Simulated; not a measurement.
**NiI2 (R-3m): how the settings move a calculation**

How sensitive is a calculation of NiI2 (R-3m) to its settings? A reference run comes first, then one run with altered input.

Method: reference: DFT LDA+U, scalar-relativistic, plane waves, PAW.

7 further runs of the same task are left out: 7 that didn't finish. Runs told in other sessions of the task aren't counted.

## (1) The system as given

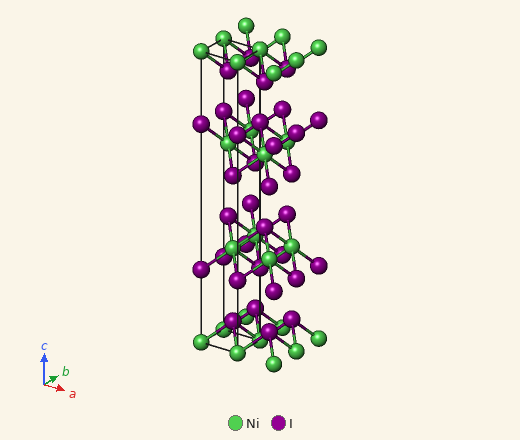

Start, viewed slightly off an axis; nickel green, iodine purple. 2×2×1 cells are drawn. Atoms on the faces are drawn again on the opposite ones. The cell drawn here is the conventional one.

As a file:

```
CELL_PARAMETERS angstrom
1.94750 1.12439 6.54333
-1.94750 1.12439 6.54333
0.00000 -2.24878 6.54333
ATOMIC_POSITIONS crystal
Ni 0.00000 0.00000 0.00000
I 0.25000 0.25000 0.25000
I 0.75000 0.75000 0.75000
```

## (2) Baseline

input.yaml reads:

```yaml
crystal:
  lattice:
    - [1.9475001081, 1.1243897117, 6.5433295978]
    - [-1.9475001081, 1.1243897117, 6.5433295978]
    - [0.0, -2.2487794233, 6.5433295978]
  atoms:
    - { symbol: Ni, position: [0.0, 0.0, 0.0], spin: 1.65 }
    - { symbol: I, position: [0.25, 0.25, 0.25] }
    - { symbol: I, position: [0.75, 0.75, 0.75] }
basis:
  ecutwfc: 420
  ecutrho_ratio: 4
kpoints:
  mp_grid: { grid: [8, 8, 8] }
hamiltonian:
  xc: lda
  hubbard: { sites: [{ species: Ni, l: d, u_eff: 7.2 }] }
scf:
  occupations: { method: gaussian, width: 0.05 }
  lower_state_search: "off"
output:
  forces: true
  stress: true
  eigenvalues: true
  populations: true
magnetization:
  spin_polarized: true
relax:
  f_tol: 0.02
  max_steps: 40
  cell: { stress_tol: 0.2, fix: [volume] }
checkpoint:
  read: start.run
  write: ck
  compress: false
  write_wavefunctions: false
  write_every: 100000
```

The run is started by

```bash
$ dft run input.yaml --threads 4 --pin off --max-ram 9216MiB --backend cpu --events-out ev --progress --plain --runs-dir out
```

Excerpt of the output:

```text
[...]
Basis set: ecut = 420 eV, 1725 PW (Γ), FFT grids on a1−a3, a2−a3, a3
[...]
Magnetic group: BNS 166.97 (UNI 1327), of the structure as read, at distance tolerance 4.4e-5 Å
k-points: 65 of 512
[...]
SCF iter   1: F=—  HF=-20483.130426 eV  |F-HF|=—  |Δ(HF+E_count)|=         —  Δρ=9.03e-6 (↑3.07e-6 ↓9.03e-6)  dr2=9.25e-8  dr2_m=8.52e-9  M=2.000 μB ∫|m|=2.024 μB  β_m=0.30  ethr=4.59e-7  ⟨swp⟩=3.0  Hψ=30778  notcnv=0
[...]
preconditioner: auto → Resta (q_TF=auto, 2.509 Å⁻¹)  ε∞=4.2  [insulator: Δε(μ)=0.823 eV  Ē_g=10.998 eV  σ=0.050 eV  W_gap=1.00  n_scr=28 (ndim 8)  ℏωp=19.6 eV  f_vac=0.056  D(μ)=0.00/eV (n_scr^D=0)  ε∞_Penn≈4.2]
[...]
SCF iter   2: F=—  HF=-20483.130426 eV  |F-HF|=—  |Δ(HF+E_count)|=   1.67e-7  Δρ=2.86e-6 (↑1.24e-6 ↓2.86e-6)  dr2=9.29e-9  dr2_m=1.22e-9  M=2.000 μB ∫|m|=2.024 μB  β_m=0.30  ethr=1.78e-10  ⟨swp⟩=8.4  Hψ=20928  notcnv=0
[...]
relax step   1: F+E_penalty+E_count = -20483.13042575 eV  Δ(F+E_penalty+E_count) = +0.000e0 eV  max|allowed force component| = 8.204e-1 eV/Å  Δτ_max = 0.0000 Å  P = -2.947 GPa  Ω = 85.969 Å³  fix = [volume]  reactions: volume -2.947 GPa  (3 SCF iters, dr2 thre
[...]
relax step   2: F+E_penalty+E_count = -20483.18672075 eV  Δ(F+E_penalty+E_count) = -5.630e-2 eV  max|allowed force component| = 6.054e-1 eV/Å  Δτ_max = 0.1951 Å  P = +0.976 GPa  Ω = 85.969 Å³  fix = [volume]  reactions: volume +0.976 GPa  (10 SCF iters, dr2 th
[...]
relax step   3: F+E_penalty+E_count = -20483.19287799 eV  Δ(F+E_penalty+E_count) = -6.157e-3 eV  max|allowed force component| = 5.687e-1 eV/Å  Δτ_max = 0.0029 Å  P = +0.917 GPa  Ω = 85.969 Å³  energy of the carried Pulay correction = +1.452e-17 eV  fix = [volu
Basis set: ecut = 420 eV, 1709 PW (Γ), FFT grids on a1−a3, a2−a3, a3
[...]
relax step   4: F+E_penalty+E_count = -20483.23611783 eV  Δ(F+E_penalty+E_count) = -4.324e-2 eV  max|allowed force component| = 2.618e-2 eV/Å  Δτ_max = 0.0521 Å  P = -0.185 GPa  Ω = 85.969 Å³  energy of the carried Pulay correction = +1.452e-17 eV  fix = [volu
Basis set: ecut = 420 eV, 1703 PW (Γ), FFT grids on a1−a3, a2−a3, a3
[...]
relax step   5: F+E_penalty+E_count = -20483.23682895 eV  Δ(F+E_penalty+E_count) = -7.111e-4 eV  max|allowed force component| = 1.057e-2 eV/Å  Δτ_max = 0.0063 Å  P = -0.370 GPa  Ω = 85.969 Å³  fix = [volume]  reactions: volume -0.370 GPa  (8 SCF iters, dr2 thr
[...]
SCF iter   5: F=—  HF=-20483.236840 eV  |F-HF|=—  |Δ(HF+E_count)|=  3.97e-10  Δρ=7.74e-7 (↑2.26e-7 ↓7.74e-7)  dr2=1.45e-10  dr2_m=1.37e-10  M=2.000 μB ∫|m|=2.026 μB  β_m=0.72  ethr=1.00e-12  ⟨swp⟩=3.1  Hψ=16364  notcnv=0
[...]
relax step   6: F+E_penalty+E_count = -20483.23683993 eV  Δ(F+E_penalty+E_count) = -1.098e-5 eV  max|allowed force component| = 1.057e-2 eV/Å  Δτ_max = 0.0000 Å  P = -0.369 GPa  Ω = 85.969 Å³  fix = [volume]  reactions: volume -0.369 GPa  stress off target by 
[...]
SCF converged after 6 iterations
Magnetization: 2.0000 μB (27.0000 up, 25.0000 down)
[...]
Free energy (F): -20483.236840 eV
[...]
E sigma→0 (E₀):  -20483.236840 eV
Fermi energy:    8.331237 eV
[...]
  P = ⅓ Tr σ = -0.3691 GPa (-3.691 kbar)
[...]
--- Relaxed structure (5 steps of the walk, 5 accepted, 1 SCFs on fresh bases) ---
[...]
```

Run time: 33 s. Hardware: 4 threads of Arm Neoverse V2, shared host; peak memory 0.7 GiB.

## (3) Changed: mp_grid.grid [3, 3, 3], chi_scale 0.3, lower_state_search left out

input.yaml reads:

```yaml
crystal:
  lattice:
    - [1.936872181305, 1.118253675279, 6.615335198149]
    - [-1.936872181305, 1.118253675279, 6.615335198149]
    - [-3.047964450203e-33, -2.236507350508, 6.615335198158]
  atoms:
    - { symbol: Ni, position: [-3.682128685482e-19, -3.682128685482e-19, -3.682128685559e-19], spin: 2.0 }
    - { symbol: I, position: [0.2568162273134, 0.2568162273134, 0.2568162273134] }
    - { symbol: I, position: [0.7431837726866, 0.7431837726866, 0.7431837726866] }
basis:
  ecutwfc: 420
  ecutrho_ratio: 4
kpoints:
  mp_grid: { grid: [3, 3, 3] }
hamiltonian:
  xc: lda
  hubbard: { sites: [{ species: Ni, l: d, u_eff: 7.2 }] }
scf:
  occupations: { method: gaussian, width: 0.05 }
  initial_density: { chi_scale: 0.3 }
output:
  forces: true
  stress: true
  write_density: true
  write_potential: true
  elf: true
  volumetric_format: npy
magnetization:
  spin_polarized: true
```

The run is started by

```bash
$ dft run input.yaml --threads 4 --pin off --max-ram 9216MiB --backend cpu --events-out ev --progress --plain --runs-dir out
```

Log:

```text
Warning: RAYON_NUM_THREADS=4 ignored (pool sized by the plan → 4); use --threads N
basis.fft_grid_basis auto: the FFT boxes are laid along the combinations [[1, -1, 0], [0, 1, 0], [0, -1, 1]] of the cell's own vectors, 3.874, 6.983 and 3.874 Å long. The dense box has 27×48×27 points. Along the cell's own vectors, as sized, it would have 48×48×48, 3.16 times as many. Of the 12 symmetry operations that the crystal satisfies within crystal.symmetry.tolerance (time reversal apart; of a slab, those that keep its plane) the dense box along the cell's own vectors carries 12, and the one as laid loses 8 of those. basis.fft_grid_basis: typed keeps the cell's own vectors: state it where this run's energies or levels are differenced outside the engine with another run's, or held beside a run that keeps those vectors. Those combinations have planes normal to reciprocal vector 3, as the cell's own vectors have. Each planar average written beside output.write_density, output.write_potential has a row for each plane of the box: 27. The volumetric files lie along those combinations, not along the cell's own vectors: a cube or XSF file states them, and fields.json those of NumPy files.
Ni: projections on atomic orbitals take those of the free atom [Ne] 3s2 3p6 3d8 4s2, of charge +0.00 (hamiltonian.pseudopotentials.projection_atoms); the dataset's partial waves leave at most 1.6e-6 of an orbital's norm unspanned inside its sphere
I: projections on atomic orbitals take those of the free atom [Kr] 4d10 5s2 5p5, of charge +0.00 (hamiltonian.pseudopotentials.projection_atoms); the dataset's partial waves leave at most 9.4e-6 of an orbital's norm unspanned inside its sphere
Engine: dft, aarch64-unknown-linux-gnu
Pseudopotentials: kind: paw
Pseudopotential: Ni, paw, valence charge 18, recommended cutoff 420 eV (normal), Ni.paw
Pseudopotential: I, paw, valence charge 17, recommended cutoff 420 eV (normal), I.paw
Functional definition: SPW92
  exchange = slater_x
  correlation = pw_c
Crystal: 3 atoms, lattice volume = 85.969 Å³
Basis set: ecut = 420 eV, 1703 PW (Γ), FFT grids on a1−a2, a2, −a2+a3
Bands: 33, of which v1, the nominal top of the filled ones, is band 26 counted from 1 (25 counted from 0)
Symmetry: 12 space group operations
Space group: R-3m (ITA 166), of the structure as read, at distance tolerance 4.4e-5 Å
Magnetic group: BNS 166.97 (UNI 1327), of the structure as read, at distance tolerance 4.4e-5 Å
k-points: 6 of 27
Non-local potential: Ni, projectors of the file, l = 0: 3, l = 1: 2, l = 2: 3, l = 3: 1
Non-local potential: I, projectors of the file, l = 0: 2, l = 1: 2, l = 2: 2, l = 3: 2
PAW form: soft (Blöchl's): semilocal exchange-correlation on the pseudo side does not see the compensation charge
PAW frozen core: Ni, regenerated for the run's functional, and the local potential with it (the file was generated under x = pbe(κ = 0.804, μ = 0.2195149727645171), c = pbe(β = 0.06672455060314922))
PAW frozen core: I, regenerated for the run's functional, and the local potential with it (the file was generated under x = pbe(κ = 0.804, μ = 0.2195149727645171), c = pbe(β = 0.06672455060314922))
PAW one-centre angular grid: Ni, 590 points (default); XC on 64 Gauss nodes
PAW one-centre angular grid: I, 590 points (default); XC on 64 Gauss nodes
Initial density: superposition of atomic densities (chi_scale 0.3, normalization cell, long waves kept (reshape's long-wave potential 0.31 eV rms))
Starting moments: Σ|m| = 2 μB on 1 of 3 sites
Initial wavefunctions: pseudopotential atomic-orbital guess
Functional: x = slater, c = lda
SCF iter   1: F=—  HF=-20506.179502 eV  |F-HF|=—  |Δ(HF+E_count)|=         —  Δρ=2.46e-1 (↑6.20e-2 ↓2.46e-1)  dr2=1.04e2  dr2_m=7.56e0  M=0.291 μB ∫|m|=0.300 μB  β_m=0.30  ethr=3.10e-3  ⟨swp⟩=7.4  Hψ=1834  notcnv=0  defer=4
preconditioner: auto → Kerker (q_TF=auto, 2.509 Å⁻¹)  [metal: Δε(μ)=0.027 eV  Ē_g=14.284 eV  σ=0.050 eV  W_gap=0.28  n_scr=28 (ndim 8)  ℏωp=19.6 eV  f_vac=0.098  D(μ)=4.34/eV (n_scr^D=36)]
spin=Collinear: Kerker preconditioning applied to the charge; magnetization (m = ρ↑ − ρ↓) channel mixes plain (no charge-response kernel on spin).
SCF iter   2: F=—  HF=-20490.568276 eV  |F-HF|=—  |Δ(HF+E_count)|=    1.56e1  Δρ=1.20e-1 (↑4.13e-2 ↓1.20e-1)  dr2=3.76e1  dr2_m=3.07e0  M=0.293 μB ∫|m|=0.356 μB  β_m=0.30  ethr=3.10e-3  ⟨swp⟩=3.8  Hψ=1100  notcnv=0  defer=18
preconditioner: auto → Resta (q_TF=auto, 2.509 Å⁻¹)  ε∞=3.7  [insulator: Δε(μ)=0.053 eV  Ē_g=11.925 eV  σ=0.050 eV  W_gap=0.51  n_scr=28 (ndim 8)  ℏωp=19.6 eV  f_vac=0.074  D(μ)=4.54/eV (n_scr^D=36)  ε∞_Penn≈3.7]
spin=Collinear: Resta preconditioning applied to the charge; magnetization (m = ρ↑ − ρ↓) channel mixes plain (no charge-response kernel on spin).
SCF iter   3: F=—  HF=-20483.364594 eV  |F-HF|=—  |Δ(HF+E_count)|=    7.20e0  Δρ=6.47e-2 (↑6.19e-2 ↓6.47e-2)  dr2=5.92e0  dr2_m=1.04e-1  M=1.572 μB ∫|m|=1.620 μB  β_m=1.00  ethr=3.10e-3  ⟨swp⟩=4.8  Hψ=1003  notcnv=0  defer=18
SCF iter   4: F=—  HF=-20486.391222 eV  |F-HF|=—  |Δ(HF+E_count)|=    3.03e0  Δρ=1.35e-1 (↑4.68e-2 ↓1.35e-1)  dr2=2.54e1  dr2_m=1.65e0  M=0.726 μB ∫|m|=0.775 μB  β_m=0.30  ethr=3.10e-3  ⟨swp⟩=3.8  Hψ=1078  notcnv=0  defer=24
SCF iter   5: F=—  HF=-20482.011496 eV  |F-HF|=—  |Δ(HF+E_count)|=    4.38e0  Δρ=1.46e-2 (↑5.78e-3 ↓1.46e-2)  dr2=1.24e-1  dr2_m=4.27e-2  M=1.522 μB ∫|m|=1.564 μB  β_m=1.00  ethr=3.10e-3  ⟨swp⟩=4.6  Hψ=976  notcnv=0  defer=20
SCF iter   6: F=—  HF=-20482.297764 eV  |F-HF|=—  |Δ(HF+E_count)|=   2.86e-1  Δρ=1.40e-2 (↑7.53e-3 ↓1.40e-2)  dr2=8.55e-2  dr2_m=8.25e-2  M=1.779 μB ∫|m|=1.815 μB  β_m=1.00  ethr=2.38e-4  ⟨swp⟩=2.9  Hψ=905  notcnv=0  defer=21
SCF iter   7: F=—  HF=-20482.558098 eV  |F-HF|=—  |Δ(HF+E_count)|=   2.60e-1  Δρ=3.16e-2 (↑4.63e-3 ↓3.16e-2)  dr2=9.80e-1  dr2_m=1.56e-1  M=2.000 μB ∫|m|=2.032 μB  β_m=1.00  ethr=1.65e-4  ⟨swp⟩=2.5  Hψ=823  notcnv=0  defer=21
SCF iter   8: F=—  HF=-20482.623660 eV  |F-HF|=—  |Δ(HF+E_count)|=   6.56e-2  Δρ=7.04e-3 (↑7.04e-3 ↓2.27e-3)  dr2=2.56e-2  dr2_m=9.18e-3  M=2.000 μB ∫|m|=2.029 μB  β_m=0.30  ethr=1.65e-4  ⟨swp⟩=4.2  Hψ=803  notcnv=0  defer=23
SCF iter   9: F=—  HF=-20482.807094 eV  |F-HF|=—  |Δ(HF+E_count)|=   1.83e-1  Δρ=1.56e-2 (↑3.77e-3 ↓1.56e-2)  dr2=3.33e-1  dr2_m=2.81e-2  M=2.000 μB ∫|m|=2.029 μB  β_m=0.30  ethr=4.92e-5  ⟨swp⟩=3.1  Hψ=881  notcnv=0  defer=23
Mixer restart at iter 9: flushing history
spin-set hold released at iteration 9 (site moments contracting): the magnetisation degrees of freedom join the quasi-Newton model from the next iteration; the mixer history was flushed
[... 7 lines left out ...]
SCF iter  17: F=—  HF=-20483.065906 eV  |F-HF|=—  |Δ(HF+E_count)|=   2.84e-5  Δρ=7.04e-5 (↑1.86e-5 ↓7.04e-5)  dr2=2.51e-6  dr2_m=8.38e-7  M=2.000 μB ∫|m|=2.033 μB  β_m=0.94  ethr=1.09e-6  ⟨swp⟩=2.0  Hψ=467  notcnv=0  defer=23
SCF iter  18: F=—  HF=-20483.065909 eV  |F-HF|=—  |Δ(HF+E_count)|=   3.19e-6  Δρ=4.62e-5 (↑1.24e-5 ↓4.62e-5)  dr2=1.37e-6  dr2_m=3.35e-7  M=2.000 μB ∫|m|=2.032 μB  β_m=0.97  ethr=4.82e-9  ⟨swp⟩=2.2  Hψ=677  notcnv=0  defer=23
SCF iter  19: F=—  HF=-20483.065912 eV  |F-HF|=—  |Δ(HF+E_count)|=   2.11e-6  Δρ=2.80e-5 (↑1.15e-5 ↓2.80e-5)  dr2=1.02e-6  dr2_m=8.55e-8  M=2.000 μB ∫|m|=2.032 μB  β_m=0.94  ethr=2.64e-9  ⟨swp⟩=2.1  Hψ=674  notcnv=0  defer=23
SCF iter  20: F=—  HF=-20483.065912 eV  |F-HF|=—  |Δ(HF+E_count)|=   2.40e-7  Δρ=2.10e-5 (↑1.27e-5 ↓2.10e-5)  dr2=6.85e-7  dr2_m=2.19e-8  M=2.000 μB ∫|m|=2.032 μB  β_m=0.86  ethr=1.96e-9  ⟨swp⟩=2.8  Hψ=699  notcnv=0  defer=23
SCF iter  21: F=-20483.065912 eV  HF=-20483.065912 eV  |F-HF|=1.17e-8  |Δ(HF+E_count)|=   1.80e-8  Δρ=2.72e-6 (↑1.49e-6 ↓2.72e-6)  dr2=1.64e-8  dr2_m=7.69e-10  M=2.000 μB ∫|m|=2.032 μB  ethr=1.92e-10  ⟨swp⟩=16.1  Hψ=3217  notcnv=0
SCF 1 converged in 21 iterations: F = -20483.065912 eV  dr2 = 1.64e-8
Symmetry: 4 space group operations
k-points: 10 of 27
Initial density: read from a saved state, or passed on in memory by an earlier SCF of this step, an earlier step, the calling program or the single point that the run made first
Starting moments: Σ|m| = 2 μB on 1 of 3 sites; this step starts from the density that it was given
Initial wavefunctions: those read from a saved state, or passed on in memory by an earlier step or the calling program
iter 1 solved again at ethr=3.16e-11 eV; its pass at ethr=1.92e-6 eV (dr2=1.64e-8 eV) is discarded
SCF iter   1: F=—  HF=-20483.065912 eV  |F-HF|=—  |Δ(HF+E_count)|=         —  Δρ=2.72e-6 (↑1.49e-6 ↓2.72e-6)  dr2=1.64e-8  dr2_m=7.69e-10  M=2.000 μB ∫|m|=2.032 μB  ethr=3.16e-11  ⟨swp⟩=1.0  Hψ=3397  notcnv=0
preconditioner: auto → Resta (q_TF=auto, 2.509 Å⁻¹)  ε∞=4.1  [insulator: Δε(μ)=1.143 eV  Ē_g=11.130 eV  σ=0.050 eV  W_gap=1.00  n_scr=28 (ndim 8)  ℏωp=19.6 eV  f_vac=0.114  D(μ)=0.00/eV (n_scr^D=0)  ε∞_Penn≈4.1]
spin=Collinear: Resta preconditioning applied to the charge; magnetization (m = ρ↑ − ρ↓) channel mixes plain (no charge-response kernel on spin).
SCF iter   2: F=—  HF=-20483.061334 eV  |F-HF|=—  |Δ(HF+E_count)|=   4.58e-3  Δρ=4.38e-3 (↑1.14e-3 ↓4.38e-3)  dr2=2.60e-2  dr2_m=2.17e-3  M=2.000 μB ∫|m|=2.031 μB  ethr=1.92e-6  ⟨swp⟩=1.6  Hψ=2985  notcnv=0
SCF iter   3: F=—  HF=-20483.065879 eV  |F-HF|=—  |Δ(HF+E_count)|=   4.55e-3  Δρ=9.96e-5 (↑3.92e-5 ↓9.96e-5)  dr2=2.25e-5  dr2_m=1.70e-6  M=2.000 μB ∫|m|=2.032 μB  ethr=1.92e-6  ⟨swp⟩=1.0  Hψ=1684  notcnv=0
SCF iter   4: F=-20483.065912 eV  HF=-20483.065912 eV  |F-HF|=3.43e-9  |Δ(HF+E_count)|=   3.24e-5  Δρ=3.71e-6 (↑2.93e-7 ↓3.71e-6)  dr2=9.34e-9  dr2_m=2.51e-9  M=2.000 μB ∫|m|=2.032 μB  ethr=1.92e-10  ⟨swp⟩=1.5  Hψ=1431  notcnv=0
SCF 2 converged in 4 iterations: F = -20483.065912 eV  dr2 = 9.34e-9
an SCF along what the orbitals of the run's state read of its open shells (or to have them read: on a GPU, or by another smearing), with 8 of the crystal's symmetry operations given up (10 k-points in place of 6), reached no lower state that the run goes on to. This is no proof of a minimum
SCF converged after 21 iterations
Magnetization: 2.0000 μB (27.0000 up, 25.0000 down)
Absolute magnetization: 2.0323 μB (∫|ρ↑−ρ↓|, with the PAW one-centre terms)
Spin contamination: 0.0033 ħ² per cell (⟨S²⟩ above its minimum at these occupations)
Per-site moments (μB) at R_I (Å): [(1.405739506886167, 1.115123107398814), (0.18315618702179162, 1.115123107398815), (0.18315618702179098, 1.115123107398814)]
Free energy (F): -20483.065912 eV
Harris-Foulkes:  -20483.065912 eV  (|F-HF|=1.17e-8)
Internal energy: -20483.065912 eV  (E = F + TS)
E sigma→0 (E₀):  -20483.065912 eV
Fermi energy:    8.429643 eV
--- Per-component energies (eV) ---
  E_band       = -1189.285513
  E_kinetic    = 660.679072
  E_local      = -9547.977496  (includes V_loc(G=0)·N_el)
  E_nonlocal   = 474.800108
  E_hartree    = 4493.573374
  E_xc         = -337.579211
  E_vxc        = -364.706738  (∫ρ·V_xc dr)
  E_hubbard    = 1.727801  (on-site DFT+U / exact-exchange correction)
  E_vhub       = -27.471544  (the Hubbard potential's part of the band-sum identity)
  E_paw        = -10887.271046  (= ΣΔE_a)
  E_vpaw       = -1371.747100  (= ΣTr[D̂ρ^β])
  E_aug_tail   = 0.000562  (compensation charges beyond the density's cutoff)
  E_ewald      = -5343.015627
  E_core_change = 1.996551  (= ΣΔE_core)
  E_smearing   = -0.000000  (= −TS)
  E_closure    = 0.000000  (closes the sum)
  Σ components = -20483.065912   (vs F -20483.065912, Δ=0.00e0)
--- Forces (eV/Å), atoms counted from 1 ---
  atom   1  Ni     0.00000000     0.00000000     0.00000000
  atom   2  I      0.00000000     0.00000000     0.05415278
  atom   3  I      0.00000000    -0.00000000    -0.05415278
  max |Σ_I F_I| component: 1.39e-17 eV/Å
--- Stress (GPa, compression-positive) ---
        0.789248       0.000000      -0.000000
        0.000000       0.789248      -0.000000
       -0.000000      -0.000000      -0.825132
  P = ⅓ Tr σ = 0.2511 GPa (2.511 kbar)
--- Band table (eV; the first three rows and the last of 12) ---
  k-point 0 ↑: bands = ["-95.5692", "-56.3812", "-56.3812", "-56.3719", "-36.5840", "-36.5840", "-36.5837", "-36.5837", "-36.5722", "-36.5722", "-36.5697", "-36.5697", "-36.5677", "-36.5669", "-5.7432", "-4.5995", "0.9460", "0.9460", "1.5027", "1.9464", "1.9464", "3.5089", "7.4007", "7.4969", "7.4969", "7.7752", "7.7752", "11.6716", "12.4266", "14.2941", "14.2941", "15.8264", "16.7938"]
  k-point 1 ↑: bands = ["-95.5692", "-56.3815", "-56.3812", "-56.3719", "-36.5839", "-36.5835", "-36.5821", "-36.5819", "-36.5720", "-36.5719", "-36.5709", "-36.5701", "-36.5663", "-36.5660", "-4.9778", "-4.4299", "1.0004", "1.2332", "1.6545", "1.9037", "2.0553", "3.6566", "4.3390", "5.2489", "6.1905", "7.0675", "7.4835", "11.5774", "13.3908", "14.5723", "15.6468", "15.8900", "15.8984"]
  k-point 2 ↑: bands = ["-95.5692", "-56.3815", "-56.3812", "-56.3719", "-36.5839", "-36.5835", "-36.5821", "-36.5819", "-36.5720", "-36.5720", "-36.5710", "-36.5699", "-36.5663", "-36.5659", "-4.9483", "-4.4630", "1.0027", "1.2617", "1.6458", "1.8938", "2.0555", "3.5807", "4.1261", "5.4870", "6.0614", "7.5317", "7.7000", "11.1367", "12.9186", "14.1037", "15.0789", "15.2331", "17.0350"]
  k-point 5 ↓: bands = ["-93.9014", "-54.7646", "-54.7644", "-54.7573", "-36.5369", "-36.5364", "-36.5349", "-36.5348", "-36.5278", "-36.5273", "-36.5263", "-36.5254", "-36.5218", "-36.5216", "-4.6923", "-4.2369", "2.3710", "2.8399", "3.0407", "3.8476", "4.2567", "5.8778", "5.9709", "6.4072", "6.4731", "9.0102", "9.4935", "11.4011", "13.6385", "13.6723", "15.0551", "15.5558", "17.5403"]
Occupation matrices written to <dir>
```

It took 4.3 s on 4 threads of Arm Neoverse V2, shared host; peak memory 0.48 GiB.

Changing the k-point mesh, start and search for lower states moves the energy by +57.0 meV/atom, and the pressure goes from -0.4 to 0.3 GPa, the gap on the mesh goes from 0.90 to 1.14 eV and the largest force goes from 0.01 to 0.05 eV/Å. A gap read on a mesh depends on which points the mesh holds, and a coarse mesh shifts the density too.

## (4) Side by side

| run | ending | energy change | pressure (GPa) | gap (eV) | abs. moment (μB) | force (eV/Å) | cycles | time |
| --- | --- | --- | --- | --- | --- | --- | --- | --- |
| reference | converged | 0 | -0.4 | 0.90 | 2.03 | 0.01 | - | 33 s |
| 1: mp_grid.grid [3, 3, 3], chi_scale 0.3, lower_state_search left out | converged | +57.0 meV/atom | 0.3 | 1.14 | 2.03 | 0.05 | 21 | 4.3 s |

Times don't compare one to one where runs were asked for different outputs or read a saved state (see the inputs); cycles may leave out searches for a lower state.

What this shows: Changing the k-point mesh, start and search for lower states moves the energy by +57.0 meV/atom, and the pressure goes from -0.4 to 0.3 GPa, the gap on the mesh goes from 0.90 to 1.14 eV and the largest force goes from 0.01 to 0.05 eV/Å. A gap read on a mesh depends on which points the mesh holds, and a coarse mesh shifts the density too. The gap of the reference lacks spin-orbit coupling, though the cell holds I.
